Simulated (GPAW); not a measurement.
# Dielectric function and optical constants of NaCl

Wanted: where NaCl starts to absorb, how strongly, and its refractive index. The cell comes from an older database entry, whose edges can differ from later determinations, mostly by under a per cent.

Main program and level: GPAW 26.7.0; DFT, PBE, plane-wave PAW (GPAW data sets), scalar-relativistic, RPA, optical limit.

The database entry behind the starting cell differs from later determinations by our own check (an axis about 0.4 % short against later determinations), so it need not match the best structure at ambient conditions.

### 1. The starting structure

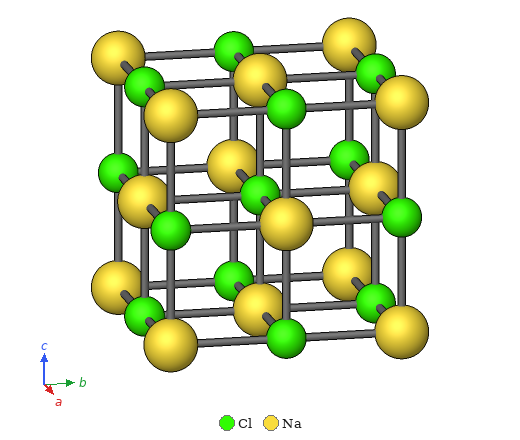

Start, viewed slightly off an axis; chlorine green, sodium yellow. This picture shows the conventional cell, with its axes. Some periodic images of atoms are drawn too.

Structure file:

```
Cl Na
1.0
     0.00000    2.81000    2.81000
     2.81000    0.00000    2.81000
     2.81000    2.81000    0.00000
Cl Na
1 1
Direct
  0.50000 0.50000 0.50000
  0.00000 0.00000 0.00000
```

### 2. Dielectric function, RPA

Transitions between filled and empty bands, summed over the zone, give the optical response, so mesh, band count and broadening shape it.

The induced potential is part of this response.

df.py reads:

```python
from gpaw.response.df import DielectricFunction

df = DielectricFunction('full.gpw', frequencies={'type': 'nonlinear', 'domega0': 0.03, 'omega2': 8},
                        ecut=50,
                        eta=0.15,
                        nbands=30,
                        txt='df.txt')
for direction in ['x', 'z']:
    df.get_dielectric_function(xc='RPA', direction=direction, filename=f'df_{direction}.csv')
```

Command:

```
$ OMP_NUM_THREADS=1 python df.py
```

Numbers of over 12 decimals in the logs are rounded to 6 here.

What it wrote:

```text
Using integrator: PointIntegrator
NonLinearFrequencyDescriptor(from 0.000 to 58.501 eV, 485 points)
Nonperiodic BCs:  [False False False]
Using integrator: PointIntegrator
NonLinearFrequencyDescriptor(from 0.000 to 58.501 eV, 485 points)
Nonperiodic BCs:  [False False False]

Calculating chi0 body with:
    Ground state adapter containing:
    Number of spins: 1
    Number of kpoints: 1331
    Number of irreducible kpoints: 56
    Number of completely occupied states: 7
    Number of partially occupied states: 7

    Linear response parametrization:
    q_c: [0.0, 0.0, 0.0]
    Number of frequency points: 485
    Planewave cutoff: 50.0
    Number of bands: 30
    Number of planewaves: 27
    Broadening (eta): 0.15

Integrating chi0 body.

Symmetries of q_c:
    Direct symmetries (Uq -> q): 48
    Indirect symmetries (TUq -> q): 0
In total 48 allowed symmetries.

56 groups of equivalent kpoints. 95.792637% reduction.

Integral kind: spectral function

Calculating chi0 optical extensions with:
    Ground state adapter containing:
    Number of spins: 1
    Number of kpoints: 1331
    Number of irreducible kpoints: 56
    Number of completely occupied states: 7
    Number of partially occupied states: 7

    Linear response parametrization:
    Number of frequency points: 485
    Planewave cutoff: 50.0
    Number of bands: 30
    Number of planewaves: 27
    Broadening (eta): 0.15
Integrating chi0 head and wings.

Symmetries of q_c:
    Direct symmetries (Uq -> q): 48
    Indirect symmetries (TUq -> q): 0
In total 48 allowed symmetries.

56 groups of equivalent kpoints. 95.792637% reduction.

Integral kind: spectral function wings
```

Run time: 8 s. Hardware: 1 thread of Arm Neoverse V1, shared host; peak memory 0.21 GiB.

Read-outs, printed or worked out from the files:

```
electronic dielectric constant ε∞, mean over x, y and z (by symmetry where fewer were run) : 2.32
main peak of Im epsilon, first axis                                                        : 8.844 eV
```

Some rows of df_x.csv (energy; Re and Im without local fields; Re and Im with them):

```text
0.000000, 2.728163, 0.000000, 2.320033, 0.000000
0.429336, 2.731744, 0.002512, 2.322682, 0.001859
0.878195, 2.743277, 0.005229, 2.331218, 0.003873
1.347938, 2.764333, 0.008285, 2.346830, 0.006150
1.840057, 2.797221, 0.011879, 2.371289, 0.008852
2.356191, 2.845438, 0.016343, 2.407317, 0.012251
2.898142, 2.914559, 0.022271, 2.459352, 0.016849
3.467895, 3.014221, 0.030908, 2.535275, 0.023737
4.067647, 3.163540, 0.045556, 2.651348, 0.035933
4.699832, 3.413178, 0.081494, 2.853228, 0.068147
5.367152, 3.878526, 0.383421, 3.245889, 0.362797
6.072622, 4.064451, 0.849047, 3.310590, 0.798320
6.819608, 4.269921, 1.373819, 3.314583, 1.244779
7.611886, 4.523633, 2.517585, 3.299633, 2.061745
8.453705, 3.669272, 3.944804, 2.416450, 2.794423
9.349861, 2.202103, 3.288353, 1.255191, 1.799956
10.305790, 1.690142, 3.957015, 1.653007, 1.737336
11.327680, -0.134603, 3.944124, 1.383199, 2.217266
12.422601, -0.852727, 2.075999, 0.393152, 1.873506
13.598673, -0.558098, 1.275160, 0.446476, 1.469799
```

The Im ε, E ∥ x or z has structure finer than the step of the table below, so its rows give means over 1 eV, whole bins alone (the curve runs from 0 to 14.0 eV). Peaks (eV: height): 8.8: 2.94, 11.5: 2.38.

Values under the direct gap are tails of Lorentzian lines. Table of Im ε, E ∥ x or z by photon energy; means over each step:

| photon energy (eV) | Im ε, E ∥ x or z |
| --- | --- |
| 1 | 0.00448 |
| 2 | 0.00993 |
| 3 | 0.0182 |
| 4 | 0.0356 |
| 5 | 0.180 |
| 6 | 0.681 |
| 7 | 1.24 |
| 8 | 2.33 |
| 9 | 2.41 |
| 10 | 1.71 |
| 11 | 2.08 |
| 12 | 2.06 |
| 13 | 1.48 |

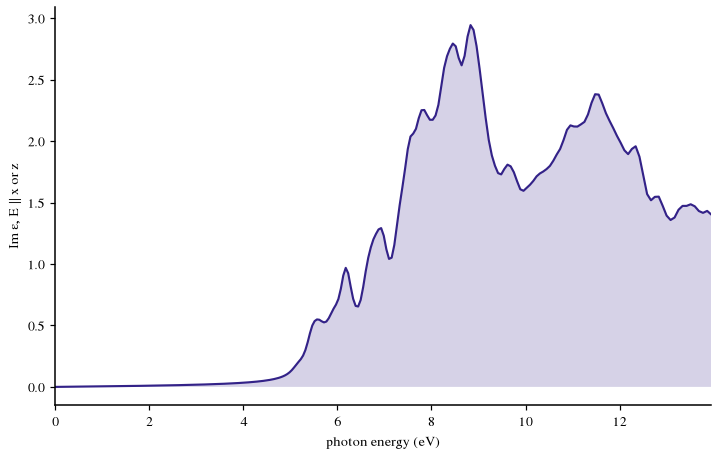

Im ε, E ∥ x or z, plotted against photon energy.

Table of Re ε, E ∥ x or z by photon energy:

```csv
photon energy (eV),"Re ε, E ∥ x or z"
0,2.32
1,2.33
2,2.38
3,2.47
4,2.64
5,3.01
6,3.28
7,3.11
8,2.88
9,1.24
10,1.57
11,1.49
12,0.648
13,0.468
```

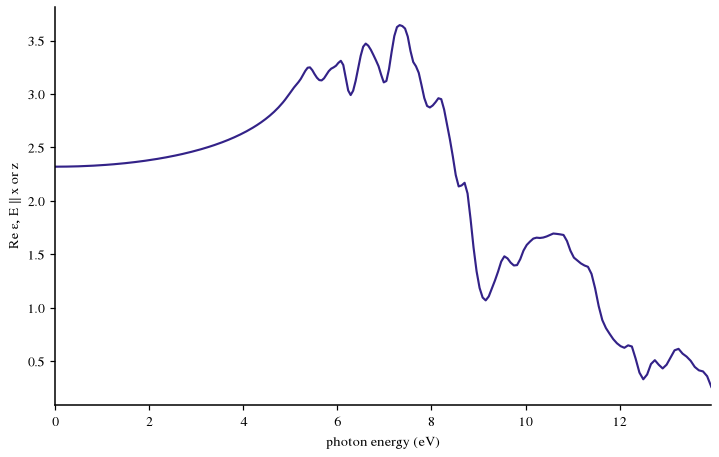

Re ε, E ∥ x or z against photon energy.

Reflectivity at normal incidence, E ∥ x or z against photon energy; read off at these points:

```csv
photon energy (eV),"reflectivity at normal incidence, E ∥ x or z (%)"
0.00,4.30
0.50,4.31
1.00,4.36
1.50,4.44
2.00,4.56
2.50,4.73
3.00,4.95
3.50,5.24
4.00,5.65
4.50,6.24
5.00,7.26
5.50,8.33
6.00,8.89
6.12,9.23
6.50,9.25
6.71,10.2
7.00,9.40
7.50,12.8
8.00,12.3
8.50,14.5
8.89,15.9
9.00,15.3
9.50,9.01
10.00,8.08
10.50,9.16
11.00,11.4
11.50,14.0
11.63,14.5
12.00,13.9
12.42,15.1
12.50,14.8
13.00,11.3
13.50,11.5
```

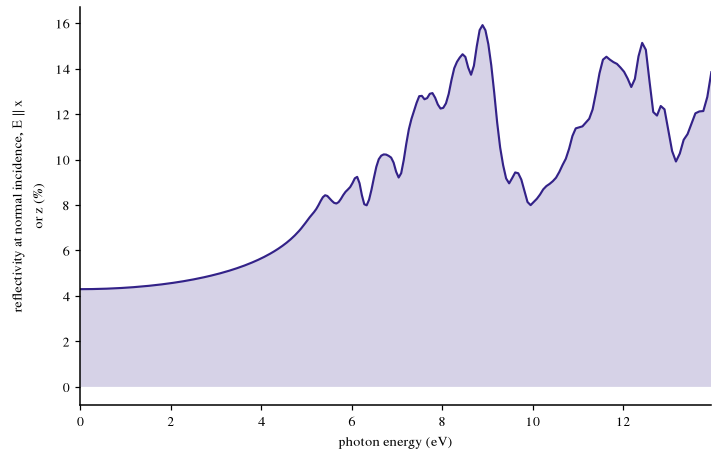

Reflectivity at normal incidence, E ∥ x or z against photon energy.

The Im ε, E ∥ x or z has structure finer than the step of the table below, so its rows give means over 1 eV, whole bins alone (the curve runs from 0 to 14.0 eV). Peaks (eV: height): without local fields 8.8: 4.59, 10.8: 4.33; with local fields 8.8: 2.94, 11.5: 2.38.

Values under the direct gap are tails of Lorentzian lines. Table of Im ε, E ∥ x or z by photon energy; means over each step:

| photon energy (eV) | without local fields | with local fields |
| --- | --- | --- |
| 1 | 0.00604 | 0.00448 |
| 2 | 0.0133 | 0.00993 |
| 3 | 0.0239 | 0.0182 |
| 4 | 0.0450 | 0.0356 |
| 5 | 0.196 | 0.180 |
| 6 | 0.721 | 0.681 |
| 7 | 1.42 | 1.24 |
| 8 | 3.06 | 2.33 |
| 9 | 3.87 | 2.41 |
| 10 | 3.76 | 1.71 |
| 11 | 4.09 | 2.08 |
| 12 | 2.70 | 2.06 |
| 13 | 1.74 | 1.48 |

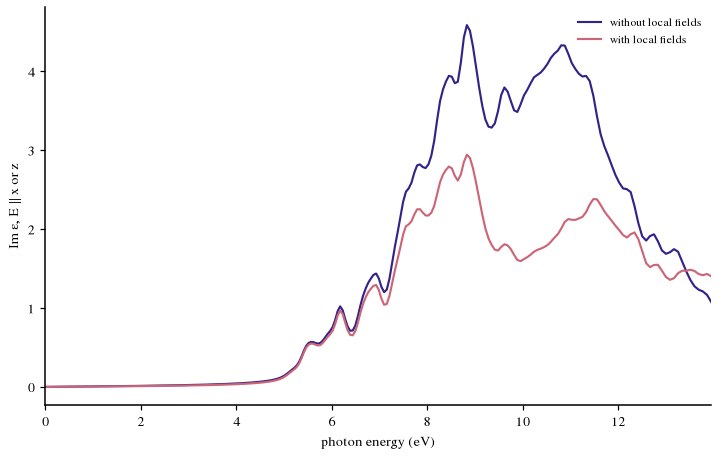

Im ε, E ∥ x or z, plotted against photon energy.

Values under the direct gap are tails of Lorentzian lines. Table of loss function −Im 1/ε at q → 0, E ∥ x or z by energy loss; read off at these points:

```csv
energy loss (eV),"loss function −Im 1/ε at q → 0, E ∥ x or z"
0.0,0
1.0,8.2e-4
2.0,0.00173
3.0,0.00293
4.0,0.00491
5.0,0.0138
6.0,0.0619
7.0,0.108
8.0,0.167
9.0,0.309
9.2,0.378
10.0,0.319
11.0,0.315
12.0,0.452
13.0,0.645
```

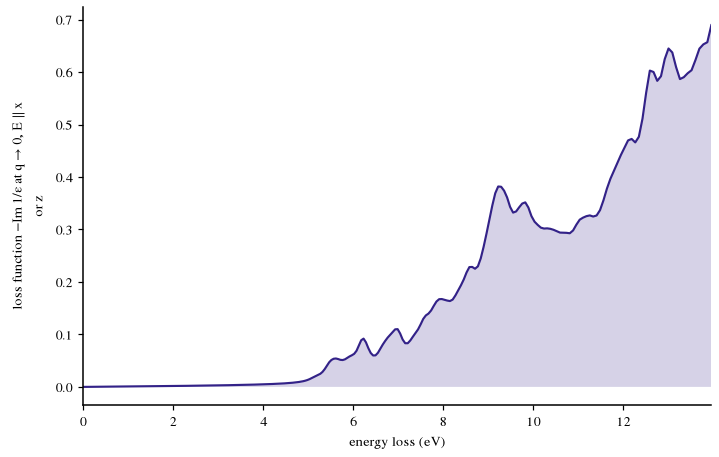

Loss function −Im 1/ε at q → 0, E ∥ x or z, plotted against energy loss.

At chosen wavelengths:

| wavelength (nm) | n | k | R (%) | 1/α |
| --- | --- | --- | --- | --- |
| 1550 | 1.53 | 0.001 | 4.3 | 107 µm |
| 800 | 1.53 | 0.002 | 4.5 | 27 µm |
| 450 | 1.56 | 0.005 | 4.8 | 7.2 µm |
| 405 | 1.57 | 0.006 | 5.0 | 5.5 µm |
| 308 | 1.63 | 0.011 | 5.7 | 2.3 µm |
| 248 | 1.74 | 0.036 | 7.3 | 548 nm |
| 193 | 1.80 | 0.182 | 8.5 | 84 nm |

Below the direct gap, k and the depth come from the tails of the Lorentzian lines, not from transitions.

Rows near the edge hang on the gap, which this functional as a rule makes too small, and phonon-assisted absorption is left out.

### 3. Results

```json
{"electronic dielectric constant ε∞, mean over x, y and z (by symmetry where fewer were run) (RPA)": "2.32", "main peak of Im epsilon, first axis": "8.84 eV"}
```

At this level (PBE, RPA) NaCl has ε∞ = 2.32 and n = 1.53 at 1550 nm, and Im ε peaks at 8.8 eV. Local fields change the static value along x from 2.73 to 2.32 (-15 %). Distinct maxima of Im ε, read by a parabola through the highest points, lie at 6.91 eV (1.3), 8.46 eV (2.8), 8.84 eV (2.9) and 11.51 eV (2.4). Excitons and phonon-assisted transitions are missing; PBE gaps are as a rule too small, which pulls the onset down and ε∞ up. The sum runs over mesh points, so small or evenly spaced maxima can still be ripples of the mesh.

[Machine, clock and banner lines and Python warnings are left out of the logs.]

[Logs are printed without paths, hosts, clocks, repeated set-up lines and the standing remarks that a program may print on its own settings, such as how far it seeks lower states.]

[Hosts, paths, dates, database ids (printed as entryN), source tags and the programs' standing remarks are cut or masked in the printed files.]
